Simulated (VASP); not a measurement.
# Where the states of BaHfO₃ lie

BaHfO₃ in the cubic space group Pm3̄m, with a = 4.171 Å. Calculated in VASP with the r²SCAN functional (7 × 7 × 7 k-points). The curves are smoothed (Gaussian, σ = 0.1 eV). Projections count the spheres around the atoms, so they don't add up to the total; percentages are shares of the projected part. Zero is the top of the valence band.

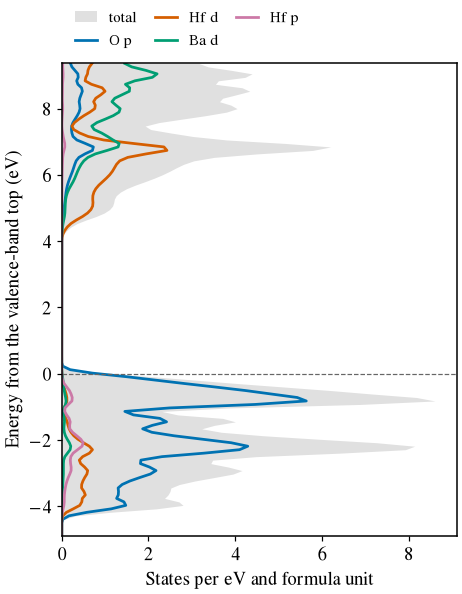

The uppermost 1 eV of the filled states is nearly all O p (92 %). A gap of 4.2 eV follows; the lowest empty states (up to 1.5 eV above the edge) are mainly Hf d (80 %) with Ba d (11 %). On a band path, which meets the edges better than this mesh, the gap is 4.1 eV. The highest peak of filled states in the plot, at about −0.8 eV, is nearly all O p (90 %). The upper valence band spans 4.3 eV and holds 18 electrons per formula unit.

r²SCAN as a rule gives too small a gap. The run has no spin–orbit coupling, which matters for Hf.

Run time: 30 s on 4 MPI ranks of AMD EPYC 9R45 (Zen 5), shared host (VASP, SCF and DOS, r2SCAN, BaHfO3, 5 atoms, k-mesh 7×7×7, cutoff 520 eV).
